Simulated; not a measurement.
**SrMg: energies, forces and stress near the listed structure**

How do energy, forces, pressure and gap of SrMg change under moves of single atoms, further strains and shifts, swapped elements, distortions that keep the symmetry? Each case is one self-consistent run.

Computed with an electronic-structure code (DFT PBE, scalar-relativistic, plane waves, PAW, unless a step's input says otherwise).

**1. The starting structure**

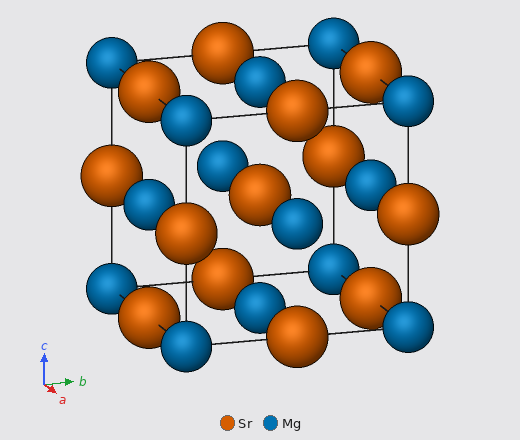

The starting structure, seen slightly off an axis (strontium orange, magnesium blue). Atoms on the faces are drawn again on the opposite ones. The cell drawn here is the conventional one.

Coordinates:

```cif
data_structure
_symmetry_space_group_name_H-M 'P 1'
_symmetry_Int_Tables_number 1
_cell_length_a 4.9491
_cell_length_b 4.9491
_cell_length_c 4.9491
_cell_angle_alpha 60.000
_cell_angle_beta 60.000
_cell_angle_gamma 60.000
_cell_volume 85.71
loop_
_atom_site_label
_atom_site_type_symbol
_atom_site_fract_x
_atom_site_fract_y
_atom_site_fract_z
_atom_site_occupancy
Sr1 Sr 0.50000 0.50000 0.50000 1
Mg1 Mg 0.00000 0.00000 0.00000 1
```

The structure comes from the Materials Project (structure only).

**2. A distortion that keeps the symmetry**

The change: strain xx, yy, zz, yz, xz, xy = -1.1, -1.1, -1.1, +0.0, +0.0, +0.0 %.

input.yaml reads:

```yaml
crystal:
  lattice:
    - [0.0, 3.4611593266, 3.4611593266]
    - [3.4611593266, 0.0, 3.4611593266]
    - [3.4611593266, 3.4611593266, 0.0]
  atoms:
    - { symbol: Sr, position: [0.5, 0.5, 0.5] }
    - { symbol: Mg, position: [0.0, 0.0, 0.0] }
basis:
  ecutwfc: 420
kpoints:
  mp_grid: { grid: [10, 10, 10] }
hamiltonian:
  xc: pbe
scf:
  occupations: { method: gaussian, width: 0.1 }
output:
  forces: true
  stress: true
  eigenvalues: true
```

Run with:

```
dft run input.yaml --threads 1 --pin off --max-ram 1331MiB --backend cpu --events-out ev --progress --plain --runs-dir out
```

The log of the run (excerpt; [...] marks lines left out):

```text
Warning: RAYON_NUM_THREADS=1 ignored (pool sized by the plan → 1); use --threads N
[...]
Pseudopotentials: kind: paw
Pseudopotential: Sr, paw, valence charge 10, recommended cutoff 420 eV (normal), Sr.paw
Pseudopotential: Mg, paw, valence charge 10, recommended cutoff 420 eV (normal), Mg.paw
Functional definition: PBE
[...]
Crystal: 2 atoms, lattice volume = 82.927 Å³
Basis set: ecut = 420 eV, 1639 PW (Γ), exchange–correlation on 72×72×72 points (8 copies of the dense FFT grid, shifted against one another)
Bands: 14, of which v1, the nominal top of the filled ones, is band 10 counted from 1 (9 counted from 0)
Symmetry: 48 space group operations
Space group: Fm-3m (ITA 225), of the structure as read, at distance tolerance 4.4e-5 Å
k-points: 47 of 1000
[...]
SCF iter   1: F=—  HF=-5467.583810 eV  |F-HF|=—  |Δ(HF+E_count)|=         —  Δρ=7.79e-4  dr2=9.21e-4  ethr=1.77e-3  ⟨swp⟩=7.6  Hψ=4401  notcnv=0
[...]
SCF iter   6: F=-5467.584191 eV  HF=-5467.584191 eV  |F-HF|=1.69e-9  |Δ(HF+E_count)|=   1.66e-7  Δρ=5.46e-6  dr2=4.16e-8  ethr=5.00e-10  ⟨swp⟩=7.6  Hψ=3610  notcnv=0
[...]
SCF converged after 6 iterations
Free energy (F): -5467.584191 eV
[...]
E sigma→0 (E₀):  -5467.578633 eV
Entropy (-TS):   -0.011116 eV (-5.558 meV/atom)
Fermi energy:    4.508269 eV
[...]
--- Forces (eV/Å), atoms counted from 1 ---
  atom   1  Sr    -0.00000000     0.00000000    -0.00000000
  atom   2  Mg    -0.00000000     0.00000000    -0.00000000
[...]
--- Stress (GPa, compression-positive) ---
        0.627091       0.000000       0.000000
        0.000000       0.627091      -0.000000
        0.000000       0.000000       0.627091
  P = ⅓ Tr σ = 0.6271 GPa (6.271 kbar)
--- Band table (eV; the first three rows and the last of 47) ---
  k-point 0: bands = ["-71.7016", "-38.4605", "-38.4605", "-38.4605", "-31.7270", "-13.7066", "-13.7066", "-13.7066", "0.0195", "6.4835", "6.4835", "6.4835", "7.1953", "7.1953"]
[...]
```

It took 5.5 s on 1 thread of an x86-64 CPU, shared host; peak memory 0.38 GiB.

**3. A single atom displaced**

What differs from the listed cell: atom 1 (Sr) moved by 0.04 Å.

input.yaml reads:

```yaml
crystal:
  lattice:
    - [0.0, 3.499514, 3.499514]
    - [3.499514, 0.0, 3.499514]
    - [3.499514, 3.499514, 0.0]
  atoms:
    - { symbol: Sr, position: [0.5064294642, 0.5064294642, 0.4935705358] }
    - { symbol: Mg, position: [0.0, 0.0, 0.0] }
basis:
  ecutwfc: 420
kpoints:
  mp_grid: { grid: [10, 10, 10] }
hamiltonian:
  xc: pbe
scf:
  occupations: { method: gaussian, width: 0.1 }
output:
  forces: true
  stress: true
  eigenvalues: true
  populations: true
```

Run with:

```
dft run input.yaml --threads 1 --pin off --max-ram 1331MiB --backend cpu --events-out ev --progress --plain --runs-dir out
```

The log of the run (excerpt; [...] marks lines left out):

```text
Warning: RAYON_NUM_THREADS=1 ignored (pool sized by the plan → 1); use --threads N
[...]
Pseudopotentials: kind: paw
Pseudopotential: Sr, paw, valence charge 10, recommended cutoff 420 eV (normal), Sr.paw
Pseudopotential: Mg, paw, valence charge 10, recommended cutoff 420 eV (normal), Mg.paw
Functional definition: PBE
[...]
Crystal: 2 atoms, lattice volume = 85.714 Å³
Basis set: ecut = 420 eV, 1687 PW (Γ), exchange–correlation on 72×72×72 points (8 copies of the dense FFT grid, shifted against one another)
Bands: 14, of which v1, the nominal top of the filled ones, is band 10 counted from 1 (9 counted from 0)
Symmetry: 8 space group operations
Space group: I4mm (ITA 107), of the structure as read, at distance tolerance 4.4e-5 Å
k-points: 102 of 1000 (time reversal used)
[...]
SCF converged after 6 iterations
Free energy (F): -5467.588341 eV
[...]
E sigma→0 (E₀):  -5467.582818 eV
Entropy (-TS):   -0.011045 eV (-5.523 meV/atom)
Fermi energy:    4.294014 eV
[...]
--- Forces (eV/Å), atoms counted from 1 ---
  atom   1  Sr    -0.00000000     0.00000000    -0.08411873
  atom   2  Mg     0.00000000     0.00000000     0.08410663
[...]
--- Stress (GPa, compression-positive) ---
        0.077024       0.000000      -0.000000
        0.000000       0.077024       0.000000
       -0.000000       0.000000       0.109860
  P = ⅓ Tr σ = 0.0880 GPa (0.880 kbar)
--- Band table (eV; the first three rows and the last of 102) ---
  k-point 0: bands = ["-71.9444", "-38.7035", "-38.7032", "-38.7032", "-32.0243", "-13.9992", "-13.9988", "-13.9988", "-0.1283", "6.2527", "6.2527", "6.2558", "6.9311", "6.9373"]
[...]
--- Löwdin populations: 2 sites ---
  site symbol       q [e]
     0     Sr      9.3223
     1     Mg      9.6358
  spilling = 0.052094 (of n_electrons = 20.000000)
```

Wall time 25 s (1 thread of an x86-64 CPU, shared host); peak memory 0.45 GiB.

Site by site:

| atom | Löwdin electrons |
| --- | --- |
| Sr1 | 9.32 |
| Mg2 | 9.64 |

The Löwdin counts miss 1.04 of the 20 electrons, which the atomic orbitals do not span, so they are no charges.

**4. Substitution of an element, cell strained: Sr → Ca, first probe**

Against the listed cell: Ca takes all sites of Sr, and lengths are scaled by 0.966 as a first guess of the size; strain xx, yy, zz, yz, xz, xy = -2.4, -2.4, -2.4, +0.0, +0.0, +0.0 %.

input.yaml reads:

```yaml
crystal:
  lattice:
    - [0.0, 3.3001488746, 3.3001488746]
    - [3.3001488746, 0.0, 3.3001488746]
    - [3.3001488746, 3.3001488746, 0.0]
  atoms:
    - { symbol: Ca, position: [0.5, 0.5, 0.5] }
    - { symbol: Mg, position: [0.0, 0.0, 0.0] }
basis:
  ecutwfc: 420
kpoints:
  mp_grid: { grid: [6, 6, 6] }
hamiltonian:
  xc: pbe
scf:
  occupations: { method: gaussian, width: 0.1 }
output:
  forces: true
  stress: true
  eigenvalues: true
```

Run with:

```
dft run input.yaml --threads 1 --pin off --max-ram 1331MiB --backend cpu --events-out ev --progress --plain --runs-dir out
```

The log of the run (excerpt; [...] marks lines left out):

```text
Warning: RAYON_NUM_THREADS=1 ignored (pool sized by the plan → 1); use --threads N
[...]
Pseudopotentials: kind: paw
Pseudopotential: Ca, paw, valence charge 10, recommended cutoff 420 eV (normal), Ca.paw
Pseudopotential: Mg, paw, valence charge 10, recommended cutoff 420 eV (normal), Mg.paw
Functional definition: PBE
[...]
Crystal: 2 atoms, lattice volume = 71.884 Å³
Basis set: ecut = 420 eV, 1411 PW (Γ), exchange–correlation on 64×64×64 points (8 copies of the dense FFT grid, shifted against one another)
Bands: 14, of which v1, the nominal top of the filled ones, is band 10 counted from 1 (9 counted from 0)
Symmetry: 48 space group operations
Space group: Fm-3m (ITA 225), of the structure as read, at distance tolerance 4.2e-5 Å
k-points: 16 of 216
[...]
SCF iter   1: F=—  HF=-3740.171973 eV  |F-HF|=—  |Δ(HF+E_count)|=         —  Δρ=1.16e-3  dr2=1.30e-3  ethr=1.77e-3  ⟨swp⟩=6.6  Hψ=1419  notcnv=0
[...]
SCF iter   6: F=-3740.171701 eV  HF=-3740.171701 eV  |F-HF|=5.21e-9  |Δ(HF+E_count)|=   1.27e-7  Δρ=4.67e-6  dr2=7.89e-9  ethr=5.00e-10  ⟨swp⟩=6.2  Hψ=1048  notcnv=0
[...]
SCF converged after 6 iterations
Free energy (F): -3740.171701 eV
[...]
E sigma→0 (E₀):  -3740.165554 eV
Entropy (-TS):   -0.012296 eV (-6.148 meV/atom)
Fermi energy:    4.345543 eV
[...]
--- Forces (eV/Å), atoms counted from 1 ---
  atom   1  Ca     0.00000000    -0.00000000    -0.00000000
  atom   2  Mg    -0.00000000     0.00000000     0.00000000
[...]
--- Stress (GPa, compression-positive) ---
       -0.017506      -0.000000       0.000000
       -0.000000      -0.017506       0.000000
       -0.000000      -0.000000      -0.017506
  P = ⅓ Tr σ = -0.0175 GPa (-0.175 kbar)
--- Band table (eV; the first three rows and the last of 16) ---
  k-point 0: bands = ["-71.8035", "-38.5617", "-38.5617", "-38.5617", "-37.6251", "-18.6131", "-18.6131", "-18.6131", "-0.4911", "6.2080", "6.2080", "6.2080", "6.6932", "6.6932"]
[...]
```

Run time: 2.1 s. Hardware: 1 thread of an x86-64 CPU, shared host; peak memory 0.32 GiB.

**5. One element swapped, cell strained: Sr → Ca**

input.yaml, as its differences from that of step 4:

```diff
@@ -11,3 +11,3 @@
 kpoints:
-  mp_grid: { grid: [6, 6, 6] }
+  mp_grid: { grid: [12, 12, 12] }
 hamiltonian:
```

Run with:

```
dft run input.yaml --threads 1 --pin off --max-ram 1331MiB --backend cpu --events-out ev --progress --plain --runs-dir out
```

The log of the run (excerpt; [...] marks lines left out):

```text
Warning: RAYON_NUM_THREADS=1 ignored (pool sized by the plan → 1); use --threads N
[...]
Pseudopotentials: kind: paw
Pseudopotential: Ca, paw, valence charge 10, recommended cutoff 420 eV (normal), Ca.paw
Pseudopotential: Mg, paw, valence charge 10, recommended cutoff 420 eV (normal), Mg.paw
Functional definition: PBE
[...]
Crystal: 2 atoms, lattice volume = 71.884 Å³
Basis set: ecut = 420 eV, 1411 PW (Γ), exchange–correlation on 64×64×64 points (8 copies of the dense FFT grid, shifted against one another)
Bands: 14, of which v1, the nominal top of the filled ones, is band 10 counted from 1 (9 counted from 0)
Symmetry: 48 space group operations
Space group: Fm-3m (ITA 225), of the structure as read, at distance tolerance 4.2e-5 Å
k-points: 72 of 1728
[...]
SCF iter   1: F=—  HF=-3740.193235 eV  |F-HF|=—  |Δ(HF+E_count)|=         —  Δρ=9.97e-4  dr2=1.19e-3  ethr=1.77e-3  ⟨swp⟩=6.6  Hψ=6493  notcnv=0
[...]
SCF iter   6: F=-3740.192785 eV  HF=-3740.192785 eV  |F-HF|=2.34e-9  |Δ(HF+E_count)|=   6.70e-8  Δρ=3.21e-6  dr2=4.98e-9  ethr=5.00e-10  ⟨swp⟩=5.8  Hψ=4775  notcnv=0
[...]
SCF converged after 6 iterations
Free energy (F): -3740.192785 eV
[...]
E sigma→0 (E₀):  -3740.187275 eV
Entropy (-TS):   -0.011019 eV (-5.509 meV/atom)
Fermi energy:    4.302570 eV
[...]
--- Forces (eV/Å), atoms counted from 1 ---
  atom   1  Ca     0.00000000     0.00000000    -0.00000000
  atom   2  Mg    -0.00000000     0.00000000    -0.00000000
[...]
--- Stress (GPa, compression-positive) ---
       -0.006050      -0.000000       0.000000
       -0.000000      -0.006050       0.000000
        0.000000      -0.000000      -0.006050
  P = ⅓ Tr σ = -0.0061 GPa (-0.061 kbar)
--- Band table (eV; the first three rows and the last of 72) ---
  k-point 0: bands = ["-71.8214", "-38.5796", "-38.5796", "-38.5796", "-37.6450", "-18.6314", "-18.6314", "-18.6314", "-0.4934", "6.1988", "6.1988", "6.1988", "6.6841", "6.6841"]
[...]
```

It took 6.6 s on 1 thread of an x86-64 CPU, shared host; peak memory 0.38 GiB.

(Part 1 of 2 ends here.)
